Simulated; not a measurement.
# CsTlS: a trial structure relaxed

Where does this trial cell of CsTlS go when cell and atoms are let free?

Program: an electronic-structure code. Level of theory: DFT PBE, scalar-relativistic, plane waves, PAW. These are calculated values, not measurements.

**1. The system as given**

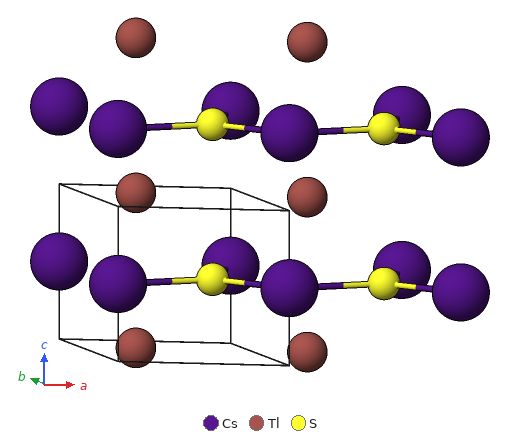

The starting structure, seen slightly off an axis (caesium purple, thallium brown, sulfur yellow). 2×1×2 cells are drawn. Atoms on the faces are drawn again on the opposite ones.

As a file:

```cif
data_structure
_symmetry_space_group_name_H-M 'P-6m2'
_symmetry_Int_Tables_number 187
_cell_length_a 5.1236
_cell_length_b 5.1236
_cell_length_c 4.6030
_cell_angle_alpha 90.000
_cell_angle_beta 90.000
_cell_angle_gamma 120.000
_cell_volume 104.65
loop_
_atom_site_label
_atom_site_type_symbol
_atom_site_symmetry_multiplicity
_atom_site_Wyckoff_symbol
_atom_site_fract_x
_atom_site_fract_y
_atom_site_fract_z
_atom_site_occupancy
Cs1 Cs 1 b 0.00000 0.00000 0.50000 1
Tl1 Tl 1 c 0.33333 0.66667 0.00000 1
S1 S 1 f 0.66667 0.33333 0.50000 1
```

Recipe of the guess: species swapped into a database cell of LuCuGe (P-6m2, No. 187), with Tl on the Lu sites, S on the Cu sites and Cs on the Ge sites. Lengths come from tabulated atomic sizes and are only a guess.

**2. A first look at the guess**

Contents of input.yaml:

```yaml
crystal:
  lattice:
    - [5.12361755, 0.0, 0.0]
    - [-2.56180877, 4.43718295, 0.0]
    - [0.0, 0.0, 4.6029911]
  atoms:
    - { symbol: Cs, position: [0.0, 0.0, 0.5] }
    - { symbol: Tl, position: [0.33333333, 0.66666667, 0.0] }
    - { symbol: S, position: [0.66666667, 0.33333333, 0.5] }
basis:
  ecutwfc: 420
kpoints:
  mp_grid: { grid: [6, 6, 4] }
hamiltonian:
  xc: pbe
scf:
  occupations: { method: gaussian, width: 0.1 }
  lower_state_search: "off"
output:
  forces: true
  stress: true
  eigenvalues: true
```

Started as:

```bash
> dft run input.yaml --threads 1 --pin off --max-ram 2560MiB --backend cpu --events-out ev --progress --plain --runs-dir out
```

What it wrote (excerpt; [...] marks lines left out):

```text
Warning: RAYON_NUM_THREADS=1 ignored (pool sized by the plan → 1); use --threads N
[...]
Pseudopotentials: kind: paw
Pseudopotential: Cs, paw, valence charge 9, recommended cutoff 420 eV (normal), Cs.paw
Pseudopotential: Tl, paw, valence charge 13, recommended cutoff 420 eV (normal), Tl.paw
Pseudopotential: S, paw, valence charge 6, recommended cutoff 420 eV (normal), S.paw
Functional definition: PBE
[...]
Crystal: 3 atoms, lattice volume = 104.646 Å³
Basis set: ecut = 420 eV, 2085 PW (Γ), exchange–correlation on 72×72×64 points (8 copies of the dense FFT grid, shifted against one another)
Bands: 18, of which v1, the nominal top of the filled ones, is band 14 counted from 1 (13 counted from 0)
Symmetry: 12 space group operations
Space group: P-6m2 (ITA 187), of the structure as read, at distance tolerance 4.7e-5 Å
k-points: 21 of 144 (time reversal used)
[...]
SCF iter   1: F=—  HF=-18017.368098 eV  |F-HF|=—  |Δ(HF+E_count)|=         —  Δρ=2.12e-3  dr2=1.08e-2  ethr=1.77e-3  ⟨swp⟩=8.0  Hψ=2001  notcnv=0
[...]
SCF iter   6: F=-18017.366436 eV  HF=-18017.366436 eV  |F-HF|=5.21e-9  |Δ(HF+E_count)|=   9.08e-7  Δρ=8.51e-6  dr2=8.88e-8  ethr=3.57e-10  ⟨swp⟩=7.0  Hψ=1970  notcnv=0
[...]
SCF converged after 6 iterations
Free energy (F): -18017.366436 eV
[...]
E sigma→0 (E₀):  -18017.366422 eV
Entropy (-TS):   -0.000029 eV (-0.010 meV/atom)
Fermi energy:    6.583505 eV
[...]
--- Forces (eV/Å), atoms counted from 1 ---
  atom   1  Cs     0.00000000     0.00000000     0.00000000
  atom   2  Tl     0.00000000    -0.00000000     0.00000000
  atom   3  S     -0.00000000    -0.00000000     0.00000000
[...]
--- Stress (GPa, compression-positive) ---
        7.279534      -0.000000       0.000000
        0.000000       7.279534       0.000000
        0.000000       0.000000      -0.707967
  P = ⅓ Tr σ = 4.6170 GPa (46.170 kbar)
--- Band table (eV; the first three rows and the last of 21) ---
  k-point 0: bands = ["-14.8870", "-5.7413", "-5.7413", "-5.7111", "-5.6883", "-5.6883", "-4.5841", "-1.9306", "-1.9136", "-1.9136", "0.1509", "4.6209", "4.6209", "5.4693", "9.2404", "9.5595", "9.5595", "10.2549"]
[...]
```

It took 1.3 s on 1 thread of AMD EPYC 9R45 (Zen 5), shared host; peak memory 0.37 GiB.

From the probe: pressure 4.6 GPa, largest force 0.00 eV/Å, gap on this mesh 0.41 eV. A cheap, loose relaxation comes first.

**3. Rough relaxation on the coarse mesh**

Edit input.yaml of step 2 so:

```diff
@@ -22 +22,6 @@
   eigenvalues: true
+relax:
+  adjacent_minimum: "off"
+  f_tol: 0.04
+  max_steps: 70
+  cell: { stress_tol: 0.4 }
```

Started as:

```bash
> dft run input.yaml --threads 1 --pin off --max-ram 2560MiB --backend cpu --events-out ev --progress --plain --runs-dir out
```

What it wrote:

```text
Warning: RAYON_NUM_THREADS=1 ignored (pool sized by the plan → 1); use --threads N
Engine: dft, x86_64-unknown-linux-gnu
[... 5 set-up lines as earlier in the session ...]
  parameter kappa = 0.804
  parameter beta = 0.06672455060314922
  exchange = pbe_x(kappa = kappa, mu = beta*pi^2/3)
  correlation = pbe_c(beta = beta)
Crystal: 3 atoms, lattice volume = 104.646 Å³
Basis set: ecut = 420 eV, 2085 PW (Γ), exchange–correlation on 72×72×64 points (8 copies of the dense FFT grid, shifted against one another)
Bands: 18, of which v1, the nominal top of the filled ones, is band 14 counted from 1 (13 counted from 0)
[... 2 set-up lines as earlier in the session ...]
k-points: 21 of 144 (time reversal used)
Non-local potential: Cs, projectors of the file, l = 0: 3, l = 1: 2, l = 2: 2, l = 3: 2
Non-local potential: Tl, projectors of the file, l = 0: 2, l = 1: 2, l = 2: 2, l = 3: 1
Non-local potential: S, projectors of the file, l = 0: 2, l = 1: 2, l = 2: 2
PAW form: soft (Blöchl's): semilocal exchange-correlation on the pseudo side does not see the compensation charge
PAW one-centre angular grid: Cs, 194 points (default); XC on 64 Gauss nodes
PAW one-centre angular grid: Tl, 590 points (default); XC on 64 Gauss nodes
PAW one-centre angular grid: S, 110 points (default); XC on 64 Gauss nodes
Initial density: superposition of atomic densities (neutral atoms: chi_scale 0, normalization atom), corrected by the library's trained network
Initial wavefunctions: pseudopotential atomic-orbital guess
Functional: x = pbe(κ = 0.804, μ = 0.2195149727645171), c = pbe(β = 0.06672455060314922)
SCF iter   1: F=—  HF=-18017.368098 eV  |F-HF|=—  |Δ(HF+E_count)|=         —  Δρ=2.12e-3  dr2=1.08e-2  ethr=1.77e-3  ⟨swp⟩=8.0  Hψ=2001  notcnv=0
preconditioner: auto → Resta (q_TF=auto, 2.190 Å⁻¹)  ε∞=3.9  [insulator: Δε(μ)=0.457 eV  Ē_g=10.808 eV  σ=0.100 eV  W_gap=1.00  n_scr=20 (ndim 8)  ℏωp=18.5 eV  f_vac=0.005  D(μ)=0.00/eV (n_scr^D=0)  ε∞_Penn≈3.9]
SCF iter   2: F=—  HF=-18017.366104 eV  |F-HF|=—  |Δ(HF+E_count)|=   1.99e-3  Δρ=8.86e-4  dr2=1.48e-3  ethr=3.84e-5  ⟨swp⟩=2.1  Hψ=708  notcnv=0
SCF iter   3: F=—  HF=-18017.366241 eV  |F-HF|=—  |Δ(HF+E_count)|=   1.37e-4  Δρ=4.63e-4  dr2=5.40e-4  ethr=5.28e-6  ⟨swp⟩=1.9  Hψ=507  notcnv=0
SCF iter   4: F=—  HF=-18017.366393 eV  |F-HF|=—  |Δ(HF+E_count)|=   1.52e-4  Δρ=9.53e-5  dr2=2.51e-5  ethr=1.93e-6  ⟨swp⟩=2.0  Hψ=500  notcnv=0
SCF iter   5: F=—  HF=-18017.366435 eV  |F-HF|=—  |Δ(HF+E_count)|=   4.26e-5  Δρ=2.89e-5  dr2=9.64e-7  ethr=8.95e-8  ⟨swp⟩=2.3  Hψ=672  notcnv=0
SCF iter   6: F=-18017.366436 eV  HF=-18017.366436 eV  |F-HF|=5.18e-9  |Δ(HF+E_count)|=   9.08e-7  Δρ=8.51e-6  dr2=8.88e-8  ethr=3.57e-10  ⟨swp⟩=7.0  Hψ=1970  notcnv=0
SCF 1 converged in 6 iterations: F = -18017.366436 eV  dr2 = 8.88e-8
relax step   1: F+E_penalty+E_count = -18017.36643639 eV  Δ(F+E_penalty+E_count) = +0.000e0 eV  max|allowed force component| = 1.126e-16 eV/Å  Δτ_max = 0.0000 Å  P = +4.617 GPa  Ω = 104.646 Å³  (6 SCF iters, dr2 threshold 1.00e-7 eV, accepted)
Crystal: 3 atoms, lattice volume = 112.811 Å³
Basis set: ecut = 420 eV, 2205 PW (Γ), exchange–correlation on 72×72×64 points (8 copies of the dense FFT grid, shifted against one another)
Initial density: handed on by an earlier stage of this run
Initial wavefunctions: those handed on with the density
iter 1 solved again at ethr=9.47e-5 eV; its pass at ethr=3.10e-3 eV (dr2=2.65e-2 eV) is discarded
SCF iter   1: F=—  HF=-18017.681973 eV  |F-HF|=—  |Δ(HF+E_count)|=         —  Δρ=3.08e-3  dr2=2.67e-2  ethr=9.47e-5  ⟨swp⟩=1.1  Hψ=2717  notcnv=0
preconditioner: auto → Resta (q_TF=auto, 2.163 Å⁻¹)  ε∞=3.8  [insulator: Δε(μ)=0.389 eV  Ē_g=10.691 eV  σ=0.100 eV  W_gap=0.99  n_scr=20 (ndim 8)  ℏωp=17.8 eV  f_vac=0.023  D(μ)=0.01/eV (n_scr^D=0)  ε∞_Penn≈3.8]
SCF iter   2: F=—  HF=-18017.676650 eV  |F-HF|=—  |Δ(HF+E_count)|=   5.32e-3  Δρ=1.27e-3  dr2=4.50e-3  ethr=9.47e-5  ⟨swp⟩=2.0  Hψ=437  notcnv=0
SCF iter   3: F=—  HF=-18017.675954 eV  |F-HF|=—  |Δ(HF+E_count)|=   6.97e-4  Δρ=6.96e-4  dr2=1.70e-3  ethr=1.61e-5  ⟨swp⟩=1.0  Hψ=378  notcnv=0
SCF iter   4: F=—  HF=-18017.675814 eV  |F-HF|=—  |Δ(HF+E_count)|=   1.39e-4  Δρ=1.76e-4  dr2=5.03e-5  ethr=6.06e-6  ⟨swp⟩=2.0  Hψ=546  notcnv=0
SCF iter   5: F=—  HF=-18017.675913 eV  |F-HF|=—  |Δ(HF+E_count)|=   9.84e-5  Δρ=3.50e-5  dr2=2.02e-6  ethr=1.80e-7  ⟨swp⟩=2.3  Hψ=589  notcnv=0
SCF iter   6: F=-18017.675916 eV  HF=-18017.675915 eV  |F-HF|=2.68e-7  |Δ(HF+E_count)|=   2.72e-6  Δρ=1.11e-5  dr2=1.73e-7  ethr=1.07e-9  ⟨swp⟩=7.3  Hψ=2090  notcnv=0
SCF 2 converged in 6 iterations: F = -18017.675916 eV  dr2 = 1.73e-7
relax step   2: F+E_penalty+E_count = -18017.67591572 eV  Δ(F+E_penalty+E_count) = -3.095e-1 eV  max|allowed force component| = 1.953e-16 eV/Å  Δτ_max = 0.0000 Å  P = +1.461 GPa  Ω = 112.811 Å³  energy of the carried Pulay correction = -6.136e-4 eV  (6 SCF iters, dr2 threshold 3.00e-7 eV, accepted)
Crystal: 3 atoms, lattice volume = 116.558 Å³
Basis set: ecut = 420 eV, 2301 PW (Γ), exchange–correlation on 72×72×64 points (8 copies of the dense FFT grid, shifted against one another)
iter 1 solved again at ethr=2.42e-5 eV; its pass at ethr=3.10e-3 eV (dr2=6.77e-3 eV) is discarded
SCF iter   1: F=—  HF=-18017.728543 eV  |F-HF|=—  |Δ(HF+E_count)|=         —  Δρ=1.51e-3  dr2=6.86e-3  ethr=2.42e-5  ⟨swp⟩=2.1  Hψ=2664  notcnv=0
preconditioner: auto → Resta (q_TF=auto, 2.151 Å⁻¹)  ε∞=3.7  [insulator: Δε(μ)=0.382 eV  Ē_g=10.637 eV  σ=0.100 eV  W_gap=0.99  n_scr=20 (ndim 8)  ℏωp=17.5 eV  f_vac=0.017  D(μ)=0.01/eV (n_scr^D=0)  ε∞_Penn≈3.7]
SCF iter   2: F=—  HF=-18017.727229 eV  |F-HF|=—  |Δ(HF+E_count)|=   1.31e-3  Δρ=6.24e-4  dr2=1.09e-3  ethr=2.42e-5  ⟨swp⟩=2.0  Hψ=450  notcnv=0
SCF iter   3: F=—  HF=-18017.727059 eV  |F-HF|=—  |Δ(HF+E_count)|=   1.70e-4  Δρ=3.49e-4  dr2=4.38e-4  ethr=3.90e-6  ⟨swp⟩=2.0  Hψ=453  notcnv=0
SCF iter   4: F=—  HF=-18017.727020 eV  |F-HF|=—  |Δ(HF+E_count)|=   3.94e-5  Δρ=8.98e-5  dr2=1.42e-5  ethr=1.57e-6  ⟨swp⟩=2.0  Hψ=546  notcnv=0
SCF iter   5: F=—  HF=-18017.727107 eV  |F-HF|=—  |Δ(HF+E_count)|=   8.72e-5  Δρ=2.29e-5  dr2=7.94e-7  ethr=5.07e-8  ⟨swp⟩=2.0  Hψ=639  notcnv=0
SCF iter   6: F=-18017.727108 eV  HF=-18017.727108 eV  |F-HF|=7.51e-8  |Δ(HF+E_count)|=   3.71e-7  Δρ=5.96e-6  dr2=6.84e-8  ethr=1.07e-9  ⟨swp⟩=6.0  Hψ=1865  notcnv=0
SCF 3 converged in 6 iterations: F = -18017.727108 eV  dr2 = 6.84e-8
relax step   3: F+E_penalty+E_count = -18017.72710760 eV  Δ(F+E_penalty+E_count) = -5.119e-2 eV  max|allowed force component| = 1.492e-16 eV/Å  Δτ_max = 0.0000 Å  P = +0.348 GPa  Ω = 116.558 Å³  energy of the carried Pulay correction = -8.729e-4 eV  (6 SCF iters, dr2 threshold 3.00e-7 eV, accepted)
Crystal: 3 atoms, lattice volume = 118.112 Å³
Basis set: ecut = 420 eV, 2307 PW (Γ), exchange–correlation on 72×72×64 points (8 copies of the dense FFT grid, shifted against one another)
iter 1 solved again at ethr=3.76e-6 eV; its pass at ethr=3.10e-3 eV (dr2=1.05e-3 eV) is discarded
SCF iter   1: F=—  HF=-18017.730981 eV  |F-HF|=—  |Δ(HF+E_count)|=         —  Δρ=5.71e-4  dr2=1.01e-3  ethr=3.76e-6  ⟨swp⟩=2.2  Hψ=2640  notcnv=0
preconditioner: auto → Resta (q_TF=auto, 2.146 Å⁻¹)  ε∞=3.7  [insulator: Δε(μ)=0.386 eV  Ē_g=10.616 eV  σ=0.100 eV  W_gap=0.99  n_scr=20 (ndim 8)  ℏωp=17.4 eV  f_vac=0.012  D(μ)=0.01/eV (n_scr^D=0)  ε∞_Penn≈3.7]
SCF iter   2: F=—  HF=-18017.730786 eV  |F-HF|=—  |Δ(HF+E_count)|=   1.95e-4  Δρ=2.41e-4  dr2=1.63e-4  ethr=3.61e-6  ⟨swp⟩=2.0  Hψ=435  notcnv=0
SCF iter   3: F=—  HF=-18017.730862 eV  |F-HF|=—  |Δ(HF+E_count)|=   7.63e-5  Δρ=1.32e-4  dr2=6.23e-5  ethr=5.81e-7  ⟨swp⟩=1.4  Hψ=416  notcnv=0
SCF iter   4: F=—  HF=-18017.730859 eV  |F-HF|=—  |Δ(HF+E_count)|=   3.05e-6  Δρ=3.39e-5  dr2=1.90e-6  ethr=2.22e-7  ⟨swp⟩=2.0  Hψ=546  notcnv=0
SCF iter   5: F=-18017.730861 eV  HF=-18017.730861 eV  |F-HF|=6.43e-8  |Δ(HF+E_count)|=   1.78e-6  Δρ=7.26e-6  dr2=9.25e-8  ethr=1.07e-9  ⟨swp⟩=6.8  Hψ=1930  notcnv=0
SCF 4 converged in 5 iterations: F = -18017.730861 eV  dr2 = 9.25e-8
relax step   4: F+E_penalty+E_count = -18017.73086083 eV  Δ(F+E_penalty+E_count) = -3.753e-3 eV  max|allowed force component| = 1.064e-16 eV/Å  Δτ_max = 0.0000 Å  P = -0.033 GPa  Ω = 118.112 Å³  energy of the carried Pulay correction = -9.765e-4 eV  (5 SCF iters, dr2 threshold 3.00e-7 eV, accepted)
Basis set: ecut = 420 eV, 2307 PW (Γ), exchange–correlation on 80×80×60 points (8 copies of the dense FFT grid, shifted against one another)
Initial wavefunctions: pseudopotential atomic-orbital guess (no wavefunctions were taken with the density)
iter 1 solved again at ethr=4.31e-7 eV; its pass at ethr=3.10e-3 eV (dr2=1.21e-4 eV) is discarded
SCF iter   1: F=—  HF=-18017.731733 eV  |F-HF|=—  |Δ(HF+E_count)|=         —  Δρ=9.85e-5  dr2=1.80e-6  ethr=4.31e-7  ⟨swp⟩=3.2  Hψ=3143  notcnv=0
preconditioner: auto → Resta (q_TF=auto, 2.146 Å⁻¹)  ε∞=3.7  [insulator: Δε(μ)=0.402 eV  Ē_g=10.616 eV  σ=0.100 eV  W_gap=0.99  n_scr=20 (ndim 8)  ℏωp=17.4 eV  f_vac=0.010  D(μ)=0.01/eV (n_scr^D=0)  ε∞_Penn≈3.7]
SCF iter   2: F=—  HF=-18017.731804 eV  |F-HF|=—  |Δ(HF+E_count)|=   7.07e-5  Δρ=4.93e-5  dr2=3.65e-7  ethr=6.42e-9  ⟨swp⟩=2.0  Hψ=626  notcnv=0
SCF iter   3: F=—  HF=-18017.731814 eV  |F-HF|=—  |Δ(HF+E_count)|=   1.04e-5  Δρ=9.31e-6  dr2=3.86e-8  ethr=1.30e-9  ⟨swp⟩=2.0  Hψ=651  notcnv=0
SCF iter   4: F=—  HF=-18017.731814 eV  |F-HF|=—  |Δ(HF+E_count)|=   2.84e-7  Δρ=2.59e-6  dr2=1.52e-8  ethr=1.38e-10  ⟨swp⟩=2.0  Hψ=546  notcnv=0
SCF iter   5: F=-18017.731814 eV  HF=-18017.731814 eV  |F-HF|=2.44e-9  |Δ(HF+E_count)|=   2.23e-9  Δρ=7.29e-7  dr2=1.14e-9  ethr=6.86e-12  ⟨swp⟩=3.1  Hψ=1515  notcnv=0
SCF 5 converged in 5 iterations: F = -18017.731814 eV  dr2 = 1.14e-9
relax step   5: F+E_penalty+E_count = -18017.73181447 eV  Δ(F+E_penalty+E_count) = -9.536e-4 eV  max|allowed force component| = 1.079e-16 eV/Å  Δτ_max = 0.0000 Å  P = -0.028 GPa  Ω = 118.112 Å³  stress off target by 3.29e-2 GPa  SCF on the basis re-selected at this cell (its energy is not comparable with the rows above)  (5 SCF iters)
basis re-selected at this cell: Δ(F+E_penalty+E_count) = -9.536e-4 eV, ΔP = +0.005 GPa vs the last step (what re-selecting the basis moved, of the pressure what is left beyond the Pulay correction that the steps carried, after the strain that the cell walked since its last selection, with what the two solves' SCF thresholds leave and, on support functions, any second-order correction that the steps lacked; it is no measure of the basis error at this ecutwfc). The dense FFT grid was sized anew with the basis: this SCF ran on 40×40×30 points, the steps before it on 36×36×32, so part of this shift can come from that change (see relax.cell in the input reference). This SCF's stress stands 3.29e-2 GPa from its target on what of the cell is left free (relax.cell.stress_tol is 4.00e-1 GPa) and its largest allowed force component is 1.08e-16 eV/Å (relax.f_tol is 4.00e-2 eV/Å): within both
SCF converged after 5 iterations
Free energy (F): -18017.731814 eV
Harris-Foulkes:  -18017.731814 eV  (|F-HF|=2.44e-9)
Internal energy: -18017.731787 eV  (E = F + TS)
E sigma→0 (E₀):  -18017.731801 eV
Entropy (-TS):   -0.000027 eV (-0.009 meV/atom)
Fermi energy:    5.105220 eV
--- Per-component energies (eV) ---
  E_band       = -108.803907
  E_kinetic    = 579.788469
  E_local      = -1531.621326  (includes V_loc(G=0)·N_el)
  E_nonlocal   = 376.293881
  E_hartree    = 558.727315
  E_xc         = -501.941944
  E_vxc        = -355.308054  (∫ρ·V_xc dr)
  E_paw        = -15829.256278  (= ΣΔE_a)
  E_vpaw       = -295.412035  (= ΣTr[D̂ρ^β])
  E_aug_tail   = 0.000034  (compensation charges beyond the density's cutoff)
  E_ewald      = -1669.721938
  E_smearing   = -0.000027  (= −TS)
  E_closure    = 0.000000  (closes the sum)
  Σ components = -18017.731814   (vs F -18017.731814, Δ=0.00e0)
--- Forces (eV/Å), atoms counted from 1 ---
  atom   1  Cs     0.00000000     0.00000000    -0.00000000
  atom   2  Tl     0.00000000     0.00000000    -0.00000000
  atom   3  S     -0.00000000     0.00000000     0.00000000
  max |Σ_I F_I| component: 1.20e-16 eV/Å
--- Stress (GPa, compression-positive) ---
       -0.032932      -0.000000       0.000000
       -0.000000      -0.032932      -0.000000
        0.000000      -0.000000      -0.019539
  P = ⅓ Tr σ = -0.0285 GPa (-0.285 kbar)
--- Band table (eV; the first three rows and the last of 21) ---
  k-point 0: bands = ["-16.3963", "-6.8908", "-6.8838", "-6.8838", "-6.8513", "-6.8513", "-5.4354", "-3.2871", "-3.2871", "-3.2660", "-1.0229", "3.6983", "3.6983", "4.8472", "7.7536", "7.7536", "7.9307", "9.0612"]
  k-point 1: bands = ["-16.3776", "-6.8798", "-6.8798", "-6.8639", "-6.8638", "-6.8638", "-5.3744", "-3.6342", "-3.2516", "-3.2516", "-0.7299", "3.9016", "3.9016", "4.5217", "6.7628", "7.3692", "7.3692", "9.3586"]
  k-point 2: bands = ["-16.3587", "-6.8773", "-6.8773", "-6.8747", "-6.8747", "-6.8376", "-5.3076", "-3.9466", "-3.2156", "-3.2156", "-0.4641", "4.1462", "4.1462", "4.4640", "5.2917", "6.9517", "6.9517", "9.4985"]
  k-point 20: bands = ["-16.3490", "-6.9103", "-6.8793", "-6.8711", "-6.8679", "-6.8311", "-5.6118", "-3.7664", "-3.3927", "-2.6684", "-0.6945", "3.3480", "4.0529", "4.3136", "6.1752", "6.8859", "7.3933", "9.8715"]
--- Relaxed structure (4 steps of the walk, 4 accepted, 1 SCFs on fresh bases) ---
  F+E_penalty+E_count = -18017.73181447 eV   max|allowed force component| = 1.079e-16 eV/Å   (the final SCF, on the basis selected at the relaxed cell)
  cell:  # Å, volume = 118.1118 Å³
    - [5.556483402284783, -3.130636785218289e-9, 0.0]
    - [-2.7782416984311804, 4.81205578365053, 0.0]
    - [0.0, 0.0, 4.417358703191073]
  atoms:
    - { symbol: Cs, position: [-4.92409479139683e-35, 6.365969760826719e-34, 0.5000000000000001] }
    - { symbol: Tl, position: [0.33333333333333337, 0.6666666666666667, 0.0] }
    - { symbol: S, position: [0.6666666666666666, 0.33333333333333337, 0.5000000000000001] }
```

Run time: 7.8 s. Hardware: 1 thread of AMD EPYC 9R45 (Zen 5), shared host; peak memory 0.42 GiB.

Relaxation path:

| step | E - E(step 1) (eV/cell) | largest force component (eV/Å) | pressure (GPa) | volume (Å³) |
| --- | --- | --- | --- | --- |
| 1 | 0.0000 | 0.0000 | 4.62 | 104.65 |
| 2 | -0.3095 | 0.0000 | 1.46 | 112.81 |
| 3 | -0.3607 | 0.0000 | 0.35 | 116.56 |
| 4 | -0.3644 | 0.0000 | -0.03 | 118.11 |
| 5 | -0.3654 | 0.0000 | -0.03 | 118.11 |

Step 1 is the start. Step 5 repeats the geometry before it on a plane-wave basis chosen anew for that cell, so its energy need not be comparable with the rows above.

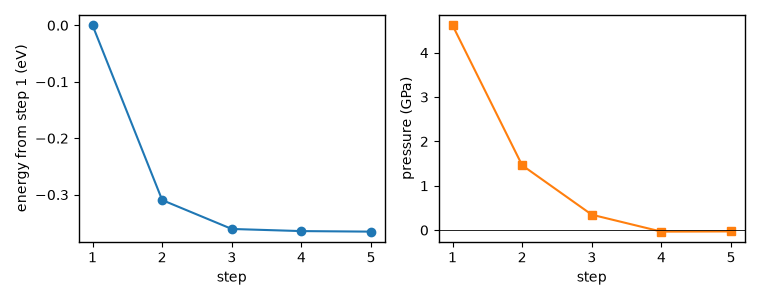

Energy and pressure along the relaxation.

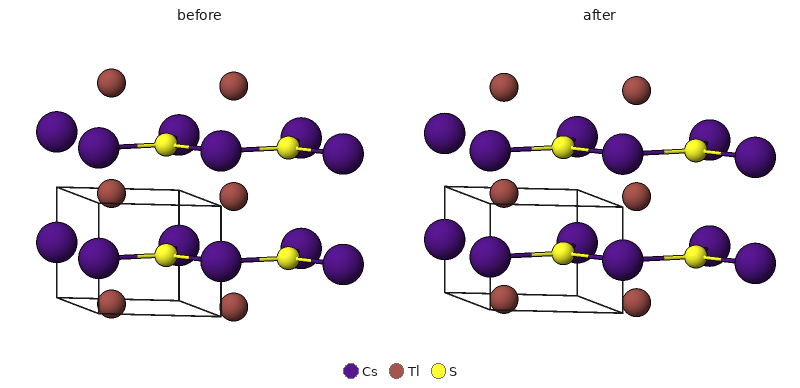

Before and after, at one scale.

|  | before | after | change |
| --- | --- | --- | --- |
| a (Å) | 5.124 | 5.556 | +8.4 % |
| b (Å) | 5.124 | 5.556 | +8.4 % |
| c (Å) | 4.603 | 4.417 | -4.0 % |
| volume (Å³/atom) | 34.88 | 39.37 | +12.9 % |
| shortest distance (Å) | 2.958 | 3.208 | +8.4 % |
| space group (0.01 Å) | P-6m2 | P-6m2 | same |

Forces and stress were held to the start's 12 operations: a distortion of lower symmetry was not tested.

(Part 1 of 2 ends here.)
